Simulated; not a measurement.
Field-gradient calculation of BN

BN (P1, 2 atoms in the cell), computed with DFT, PBE, plane waves, PAW, no spin polarisation.

The structure derives from a Materials Project entry.

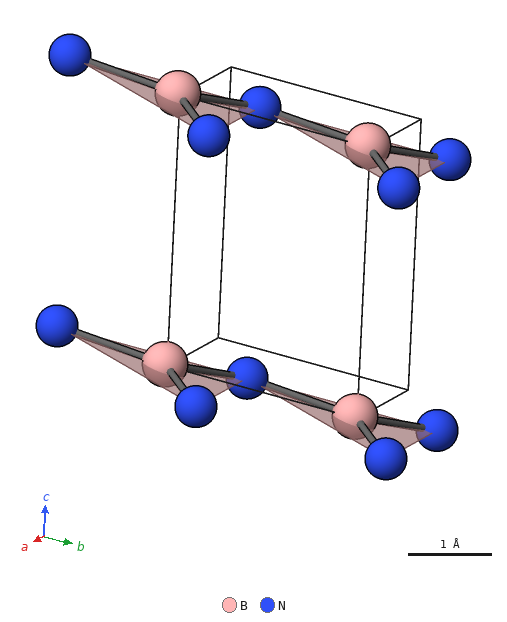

The structure as given in the input (polyhedral view of the cell of the calculation, seen slightly off an axis; polyhedra are completed across the faces of the cell).

Input file:
```yaml
crystal:
  lattice:
    - [2.5080409239, 0.0, 0.0]
    - [-1.2467107647, 2.1762310413, 0.0]
    - [-0.6306650796, -1.0881155206, 3.02254]
  atoms:
    - { symbol: B, position: [0.979643, 0.983499, 0.001806] }
    - { symbol: "N", position: [0.668506, 0.332385, 0.984999] }
kpoints:
  mp_grid: { grid: [13, 13, 9] }
scf:
  occupations: { method: methfessel_paxton, width: 0.001 }
  mixing: { preconditioner: resta }
hamiltonian:
  xc: pbe
  pseudopotentials: { kind: paw, frozen_core: stored }
output:
  forces: true
  stress: true
  populations: true
  efg: { quadrupole_moments_barn: { B: 0.04059, "N": 0.02044 } }
basis:
  ecutwfc: "200 eV"
```

Hardware: 1 thread of AMD EPYC (Zen 4), 64 GiB of memory available, shared host.

Launched with:
```bash
dft run input.yaml --threads 1 --pin off --max-ram 3072MiB --backend cpu --events-out ev --progress --plain --runs-dir out
```

What the program printed:
```
Warning: basis.ecutwfc = 200 eV is below the records' recommended 420 eV, and the density's cutoff is lower with it unless basis.ecutrho_ratio is high enough to keep the records' density cutoff: compare with a run at a higher cutoff
Engine: dft, x86_64-unknown-linux-gnu
Pseudopotentials: kind: paw
Pseudopotential: B, paw, valence charge 3, recommended cutoff 420 eV (normal), B.paw
Pseudopotential: N, paw, valence charge 5, recommended cutoff 420 eV (normal), N.paw
Functional definition: PBE
  parameter kappa = 0.804
  parameter beta = 0.06672455060314922
  exchange = pbe_x(kappa = kappa, mu = beta*pi^2/3)
  correlation = pbe_c(beta = beta)
Crystal: 2 atoms, lattice volume = 16.497 Å³
Basis set: ecut = 200 eV, 109 PW (Γ), exchange–correlation on 24×24×32 points (8 copies of the dense FFT grid, shifted against one another)
Bands: 8, of which v1, the nominal top of the filled ones, is band 4 counted from 1 (3 counted from 0)
Symmetry: 1 space group operations
Space group: P1 (ITA 1), of the structure as read, at distance tolerance 2.5e-5 Å
k-points: 761 of 1521 (time reversal used)
Non-local potential: B, projectors of the file, l = 0: 2, l = 1: 2, l = 2: 1
Non-local potential: N, projectors of the file, l = 0: 2, l = 1: 2, l = 2: 1
PAW form: soft (Blöchl's): semilocal exchange-correlation on the pseudo side does not see the compensation charge
PAW one-centre angular grid: B, 110 points (default); XC on 64 Gauss nodes
PAW one-centre angular grid: N, 110 points (default); XC on 64 Gauss nodes
Initial density: superposition of atomic densities (neutral atoms: chi_scale 0, normalization atom), corrected by the library's trained network
Initial wavefunctions: pseudopotential atomic-orbital guess
Functional: x = pbe(κ = 0.804, μ = 0.2195149727645171), c = pbe(β = 0.06672455060314922)
SCF iter   1: F=—  HF=-538.046536 eV  |F-HF|=—  |Δ(HF+E_count)|=         —  Δρ=8.53e-2  dr2=5.09e-1  ethr=1.77e-3  ⟨swp⟩=4.1  Hψ=38892  notcnv=0
preconditioner: resta → Resta (q_TF=auto, 2.418 Å⁻¹)  ε∞=2.9, the Penn estimate 2.8991316076575355  [insulator: Δε(μ)=2.157 eV  Ē_g=18.764 eV  σ=0.001 eV  W_gap=1.00  ℏωp=25.9 eV]
SCF iter   2: F=—  HF=-537.888238 eV  |F-HF|=—  |Δ(HF+E_count)|=   1.58e-1  S|Δr|=    0.00e0  Δρ=3.16e-2  dr2=3.99e-2  ethr=1.77e-3  ⟨swp⟩=2.7  Hψ=18135  notcnv=0
SCF iter   3: F=—  HF=-537.885856 eV  |F-HF|=—  |Δ(HF+E_count)|=   2.38e-3  S|Δr|=    0.00e0  Δρ=1.20e-2  dr2=6.12e-3  ethr=4.99e-4  ⟨swp⟩=3.0  Hψ=10797  notcnv=0
SCF iter   4: F=—  HF=-537.886083 eV  |F-HF|=—  |Δ(HF+E_count)|=   2.26e-4  S|Δr|=    0.00e0  Δρ=5.61e-4  dr2=2.29e-5  ethr=7.65e-5  ⟨swp⟩=3.0  Hψ=11993  notcnv=0
SCF iter   5: F=—  HF=-537.885891 eV  |F-HF|=—  |Δ(HF+E_count)|=   1.92e-4  S|Δr|=    0.00e0  Δρ=3.67e-5  dr2=1.22e-7  ethr=2.86e-7  ⟨swp⟩=2.7  Hψ=12027  notcnv=0
SCF iter   6: F=-537.885891 eV  HF=-537.885891 eV  |F-HF|=1.01e-8  |Δ(HF+E_count)|=   1.31e-7  S|Δr|=    0.00e0  Δρ=8.75e-6  dr2=1.19e-8  ethr=1.25e-9  ⟨swp⟩=5.0  Hψ=28527  notcnv=0
SCF 1 converged in 6 iterations: F = -537.885891 eV  dr2 = 1.19e-8
  greatest PAW one-centre occupation: 0.803 electrons in one spin orbital (limit 2), on the N atom at site 1 (counted from 0), in its partial waves of l = 0
SCF converged after 6 iterations
Stability not checked: this state was not tested for a lower state beside it, because cold or Methfessel-Paxton smearing, or corrected tetrahedra, fill the levels in a way that the test cannot read (fill_not_monotonic; see scf.lower_state_search)
Free energy (F): -537.885891 eV
Harris-Foulkes:  -537.885891 eV  (|F-HF|=1.01e-8)
Internal energy: -537.885891 eV  (E = F + TS)
E sigma→0 (E₀):  -537.885891 eV
Fermi energy:    7.858409 eV
Step filling:    the computed levels leave a gap of 2.7008 eV = 2700.8 smearing widths at the electron count; against every level under it full and every level over it empty, smearing changes F+E_penalty+E_count by +0.00e0 meV and its σ→0 estimate by +0.00e0 meV
--- Per-component energies (eV) ---
  E_band       = -10.560038
  E_kinetic    = 188.861337
  E_local      = -291.203988  (includes V_loc(G=0)·N_el)
  E_nonlocal   = 48.854570
  E_hartree    = 90.049547
  E_xc         = -95.331435
  E_vxc        = -118.483915  (∫ρ·V_xc dr)
  E_paw        = -202.942740  (= ΣΔE_a)
  E_vpaw       = -18.691775  (= ΣTr[D̂ρ^β])
  E_aug_tail   = 0.003567  (compensation charges beyond the density's cutoff)
  E_ewald      = -276.176749
  E_smearing   = -0.000000  (= −TS)
  E_closure    = -0.000000  (closes the sum)
  Σ components = -537.885891   (vs F -537.885891, Δ=0.00e0)
--- Forces (eV/Å), atoms counted from 1 ---
  atom   1  B      1.33775645     1.57208479    -0.46174135
  atom   2  N     -1.33773938    -1.57209124     0.46177708
  max |Σ_I F_I| component: 3.57e-5 eV/Å
--- Stress (GPa, compression-positive) ---
       15.626259      -3.384960       0.528294
       -3.384881      22.068326       0.920322
        0.528289       0.920325       5.685264
  P = ⅓ Tr σ = 14.4599 GPa (144.599 kbar)
--- PAW observables at the nuclei: V_zz in 10²¹ V/m², potentials from the cell's mean, atoms counted from 1 ---
  atom   1  B  V_zz =    +1.941572   η = 0.2794   by run symmetry: allowed   C_q = +1.9056 MHz
            electrostatic potential = -322.657616 V   contact ρ = none
  atom   2  N  V_zz =    -0.822383   η = 0.4369   by run symmetry: allowed   C_q = -0.4065 MHz
            electrostatic potential = -508.957934 V   contact ρ = none
--- Band table (eV; the first three rows and the last of 761) ---
  k-point 0: bands = ["-12.5999", "2.2991", "4.1101", "5.6343", "11.3985", "16.6457", "18.6306", "19.2191"]
  k-point 1: bands = ["-12.5358", "1.9908", "4.3165", "5.8688", "12.1669", "16.6803", "18.7183", "19.3645"]
  k-point 2: bands = ["-12.3842", "0.9494", "4.3191", "5.8459", "13.9159", "16.6190", "18.7218", "19.2086"]
  k-point 760: bands = ["-9.6317", "-2.2510", "1.4483", "5.0994", "11.8870", "15.3896", "18.6547", "23.5453"]
--- Löwdin populations: 2 sites ---
  site symbol       q [e]
     0      B      2.5930
     1      N      5.3545
  spilling = 0.006570 (of n_electrons = 8.000000)
```

File populations.tsv:
```
# site	symbol	l	j	q
# orbitals = lowdin
# n_electrons = 8.000000
# spilling = 0.006570
0	B	0_2S	-	0.622587
0	B	1_2P	-	1.970386
1	N	0_2S	-	1.189252
1	N	1_2P	-	4.165218
```

Key numbers:

| quantity | value |
| --- | --- |
| outcome | converged |
| space group (tolerance 0.01 Å) | P1 (1) |
| electrons treated | 8 |
| free energy | −537.8859 eV |
| Fermi energy | 7.858 eV |
| gap on the k-point mesh | 2.70 eV |
| pressure | 14.46 GPa |
| field gradient V_zz (10²¹ V/m²) | B 1.94, N −0.82 |
| largest force (length of the vector), held atoms and coordinates included | 2.115 eV/Å |
| wall time | 4.1 s |
| peak memory | 0.36 GiB |

Notes:

Settings chosen away from the usual ones: scf.mixing.preconditioner = "resta", scf.occupations.method = "methfessel_paxton", scf.occupations.width = 0.001, basis.ecutwfc = "200 eV". These settings are looser than, or depart from, a standard set-up, so the numbers are not reference values for this system. The program warns: the cutoff is below the recommended one.
